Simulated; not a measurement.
# Bi_Mg in MgO (Fm-3m), charge −1, part 2 of 2

How does the lattice of MgO (Fm-3m) respond to Bi_Mg at charge −1, and which states lie at the filling edge? The model is a cell of 54 host atoms with 1 Mg taken out and 1 Bi put in.

Plane-wave PAW DFT, r2SCAN; relaxation and single points of a defect supercell at fixed charge in a uniform background.

So far: The structure; Relaxing the atoms, r2SCAN.

### Step 3. Single point

Level of this step: plane-wave PAW DFT, r2SCAN; single point of a charged defect supercell on the structure relaxed with r2SCAN; PAW set soft_1.

Defect states can disperse in a cell of this size, so the energy is taken again at a 2×2×2 shifted mesh, on the relaxed structure. This run also reports how far each state near the gap is spread.

The sampling is now a 2×2×2 shifted mesh.

Input file qm1.point/input.yaml:

```yaml
crystal:
  checkpoint: "../qm1.relax.run"
  host: checkpoint
total_charge: -1
basis:
  ecutwfc: 500
  xc_grid: 2
hamiltonian:
  xc: r2scan
  pseudopotentials: { kind: paw, paw: { folder: soft_1 } }
kpoints:
  mp_grid: { grid: [2, 2, 2], shift: [0.5, 0.5, 0.5] }
scf:
  occupations: { method: fermi_dirac, width: 0.01 }
  max_iter: 100
output:
  forces: true
  eigenvalues: true
  charged_corrections:
    epsilon: 3.24
    static_epsilon: 10.37
    defect_position: [0.666667, 0.666667, 0.333333]
  eigenstates: { localisation: true }
  populations: true
  band_densities: [{ bands: [v1, v1] }, { bands: [c1, c1] }]
  write_density: true
  write_potential: true
  volumetric_format: npy
checkpoint:
  read: "../qm1.relax.run"
  write: "../qm1.point.run"
  compress: false
  write_wavefunctions: false
  write_every: 100000
```

Started as:

```sh
dft run input.yaml --threads 4 --pin off --max-ram 7536MiB --backend cpu --events-out ev --progress --plain --runs-dir out
```

Numbers of over 12 decimals in the logs are rounded to 6 here.

The log of the run:

```text
[...]
crystal.checkpoint: the structure is that of <dir>, a `relax` run, at its step 8: its result, under r2scan at a charge of -1 e; 54 atoms read, 0 with a starting moment; crystal.structure_sha256 for this input is
[...]
Crystal: 54 atoms, lattice volume = 502.776 Å³
Basis set: ecut = 500 eV, 12675 PW (Γ), exchange–correlation on 144×144×144 points (8 copies of the dense FFT grid, shifted against one another)
Bands: 273, of which v1, the nominal top of the filled ones, is band 219 counted from 1 (218 counted from 0)
Symmetry: 1 space group operations
[...]
k-points: 4 of 8 (time reversal used)
[...]
Stability of the state it starts from, as read at its close in the unpolarized treatment: not read negative (Ritz values of 1 − χ₀K, real part plus size of imaginary part, from 0.97 to 1.4, by its mixing steps under no symmetry)
[...]
SCF iter   7: F=-77917.416839 eV  HF=-77917.416839 eV  |F-HF|=7.73e-9  |Δ(HF+E_count)|=   3.23e-9  Δρ=2.34e-6  dr2=2.00e-8  dr2_τ=2.58e-9  ethr=2.28e-11  ⟨swp⟩=13.2  Hψ=7528  notcnv=0
SCF 1 converged in 7 iterations: F = -77917.416839 eV  dr2 = 2.00e-8
[...]
SCF converged after 7 iterations
Free energy (F): -77917.416839 eV
[...]
Internal energy: -77917.416839 eV  (E = F + TS)
E sigma→0 (E₀):  -77917.416839 eV
Fermi energy:    13.992834 eV
[...]
--- Forces (eV/Å), atoms counted from 1 ---
  atom   1  Mg    -0.00839879    -0.00682580    -0.02780601
  atom   2  O      0.01157186     0.00702363    -0.01375088
  [... 25 atoms left out ...]
  atom  28  O      0.01869027     0.03500017    -0.15919163
  [... 3 atoms left out ...]
  atom  32  O      0.04103950    -0.17118178     0.03641333
  atom  33  Mg    -0.02827949     0.05368600     0.06089955
  atom  34  O      0.16114083    -0.04746461    -0.03709941
  [... 9 atoms left out ...]
  atom  44  O     -0.16074192     0.03709819     0.02449808
  atom  45  Mg     0.05968592    -0.02320454     0.05748928
  atom  46  O     -0.05328126     0.16139071    -0.03886246
  [... 2 atoms left out ...]
  atom  49  Mg     0.05816919     0.05993155    -0.02554692
  atom  50  O     -0.02704785    -0.02585902     0.16192663
  atom  51  Bi     0.00449481     0.00995863    -0.00704474
  [... 3 atoms left out ...]
  max |Σ_I F_I| component: 1.69e-2 eV/Å
--- Charged-cell corrections in eV (Makov–Payne, q = -1.000 e, ε = 3.240 of the electrons, 10.370 with the ions) ---
[...]
E_corr1          = +0.807157  (monopole, q²α_M/2εL)
  F Makov-Payne    = n/a  (the rows are of the electrons' constant alone; dft place-levels tells what screens the charge)
[...]
--- Band table (eV) ---
[...]
[... further k-points left out ...]
--- Löwdin populations: 54 sites ---
  site symbol       q [e]
     0     Mg      8.4334
     1      O      7.4331
  [... 25 atoms left out ...]
    27      O      7.3467
  [... 3 atoms left out ...]
    31      O      7.3416
    32     Mg      8.4470
    33      O      7.3434
  [... 9 atoms left out ...]
    43      O      7.3439
    44     Mg      8.4478
    45      O      7.3412
  [... 2 atoms left out ...]
    48     Mg      8.4465
    49      O      7.3450
    50     Bi     14.7410
  [... 3 atoms left out ...]
  spilling = 0.008662 (of n_electrons = 438.000000)
--- Band densities, each state counted as filled ---
  window                                       electrons  max residual (eV)  cut levels
  bands: [v1, v1]                               2.000000             1.4e-9           0
  bands: [c1, c1]                               2.000000             2.4e-4           0
```

Elapsed: 71 s, on 4 threads of Arm Neoverse V1, shared host; peak memory 3.5 GiB; 4.6 min of CPU time.

In the SCF lines HF is the Harris–Foulkes energy and dr2 the Hartree energy of the density residual, in eV; the loop may stop once dr2 is under the threshold and the program's other checks hold. Hψ counts applications of the Hamiltonian.

Under r2SCAN at a 2×2×2 shifted mesh the largest force component on this structure is 0.17 eV/Å, so it isn't at rest in these settings.

From eigenstates.tsv, first k-point; energies on the run's zero. The participation number counts the atoms that a state is spread over, of 54; bands count from 0.

```csv
spin,band,energy (eV),occupation,participation,largest share on,share
both,213,8.107,2.00,12.9,O32,0.13
both,214,8.129,2.00,11.8,O28,0.14
both,215,8.249,2.00,25.0,O2,0.06
both,216,8.255,2.00,24.3,O12,0.07
both,217,9.430,2.00,8.6,Bi51,0.19
both,218,13.288,2.00,8.7,Bi51,0.29
both,219,14.633,0.00,7.7,Bi51,0.31
both,220,14.649,0.00,7.9,Bi51,0.30
both,221,14.675,0.00,50.7,Bi51,0.04
both,222,16.465,0.00,49.0,O52,0.03
both,223,16.866,0.00,42.2,O52,0.05
```

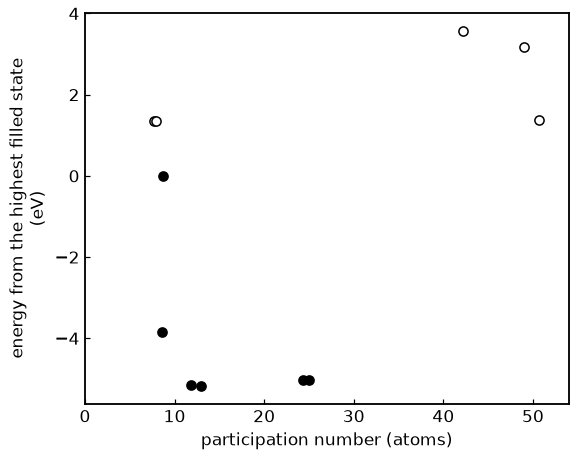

States next to the filling edge at the first k-point: energy against spread. Filled marks are occupied, open marks empty.

Under r2SCAN at the first k-point of a 2×2×2 shifted mesh, the highest filled state is spread over 9 of 54 atoms, and the lowest empty one, 1.35 eV above it, is spread over 8 of 54 atoms.

Löwdin populations of the atoms near the centre, and their excess over far atoms of the same element, which can also hold differences between inequivalent host sites (the log counts sites from 0):

```csv
atom,distance from the centre (Å),electrons,excess
Bi51,0.01,14.741,-
O32,2.36,7.342,-0.090
O34,2.37,7.343,-0.088
O28,2.37,7.347,-0.085
O46,2.37,7.341,-0.090
O44,2.37,7.344,-0.088
O50,2.38,7.345,-0.086
Mg33,2.94,8.447,0.011
```

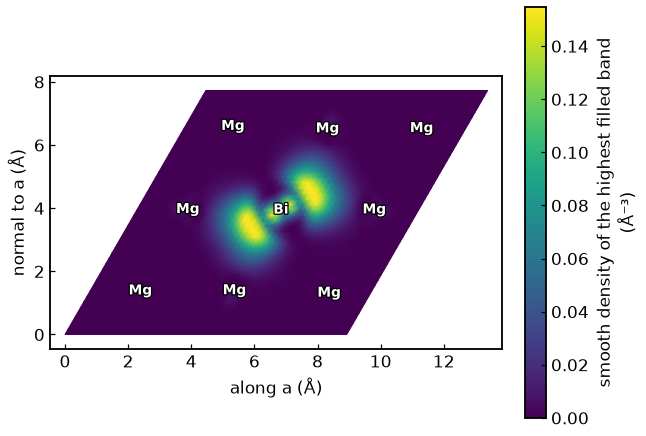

Smooth density of the highest filled band in the ac plane at fractional y = 0.667, through the centre, with atoms of Mg and Bi within 0.45 Å of it.

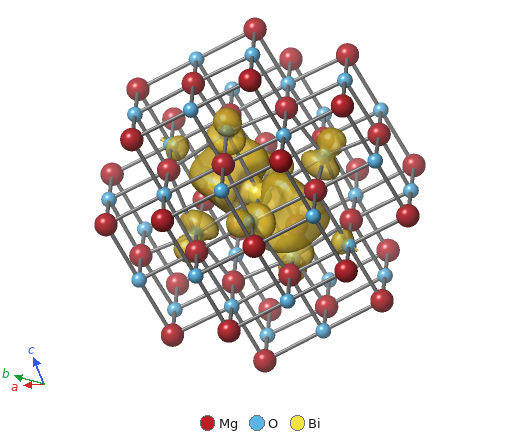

Surface of smooth density of the highest filled band = 0.024 Å⁻³, which holds about 70 % of the integral of its size. Atoms within 5.5 Å of the centre are drawn.

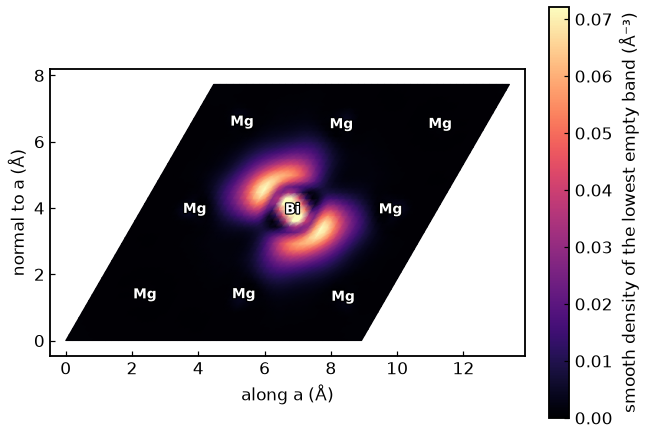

Smooth density of the lowest empty band in the ac plane at fractional y = 0.667, through the centre, with atoms of Mg and Bi within 0.45 Å of it.

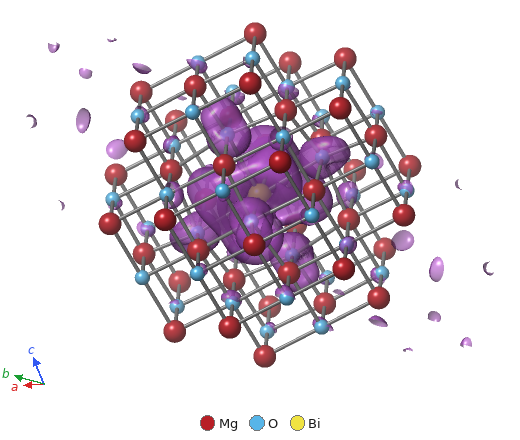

Surface of smooth density of the lowest empty band = 0.0099 Å⁻³, which holds about 70 % of the integral of its size. Atoms within 5.5 Å of the centre are drawn.

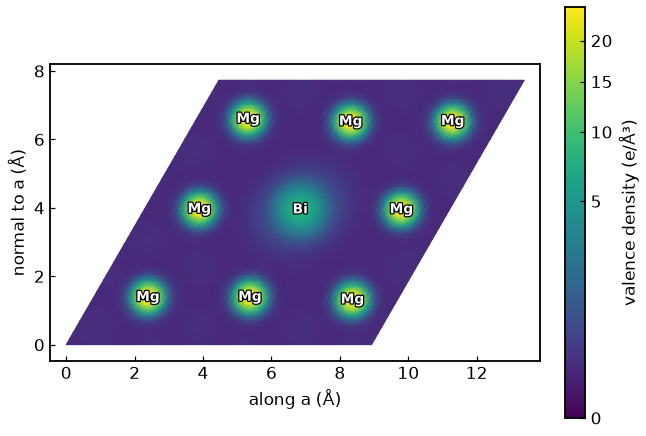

Valence density in the ac plane at fractional y = 0.667, through the centre, with atoms of Mg and Bi within 0.45 Å of it. It is the smooth field of the valence electrons, not physical close to the nuclei. The colour scale is stretched toward low values.

From the caveats of place-levels on the r2SCAN run of this state at a 2×2×2 shifted mesh, each cut to its opening words:

- charge −1: its alignment with the host at atomic sites is doubtful: the cell is too small to show whether the defect's potential has decayed: take a larger one

### Step 4. Results

| Quantity | Value |
| --- | --- |
| charge | −1 |
| total moment | none, the run has no spin polarisation |
| energy gained in the first finished relaxation of this state as set up | 4.11 eV, from the randomly displaced start |
| largest displacement from the ideal sites | 0.33 Å |
| neighbours of Bi51 | O 2.36, O 2.36, O 2.37, O 2.37, O 2.37, O 2.38 Å |
| move of Bi51 off its site | 0.00 Å |
| highest filled state at the first k-point | spread over 9 of 54 atoms |
| lowest empty state at the first k-point | 1.35 eV above it, spread over 8 of 54 atoms |

**Reading.** At charge −1 the cell relaxes by 4.11 eV from its start (a figure that depends in part on that start) in its first finished relaxation; after the last one (r2SCAN) atoms stand up to 0.33 Å from the ideal sites; at the first k-point the highest filled state is spread over 9 of 54 atoms and the lowest empty one lies 1.35 eV above it. place-levels (r2SCAN) holds charge −1 at 0 μB, and puts (0/−1) at 5.86 eV above the valence top, with a gap of 5.68 eV. The energy fell by 4.111 eV from the randomly displaced start; against the sites as typed, O50 ends farthest off, by 0.33 Å, once the mean shift is taken out. Against a neutral run at the same places, place-levels reads the difference in charge as narrow (0.98 Å where it is widest against the cell, wide from 1.26 Å); the carrier so read can be that of either run. What this leaves open: the images are only 8.9 Å apart; r2SCAN makes the gap too small and tends to spread out bound carriers; spin–orbit coupling, which can matter with heavy atoms, is left out; force components of up to 0.17 eV/Å remain in a run at the final settings.

[Logs are printed without paths, hosts, clocks, repeated set-up lines and the standing remarks that a program may print on its own settings, such as how far it seeks lower states.]

[Hosts, paths, dates, database ids (printed as entryN), source tags and the programs' standing remarks are cut or masked in the printed files.]

[A defect's name tells the site on which it was built; relaxed atoms can leave that site.]

[For some hosts the program warned that the k-mesh of the response run may be too coarse for force constants and the static dielectric constant; such warnings are not shown here.]
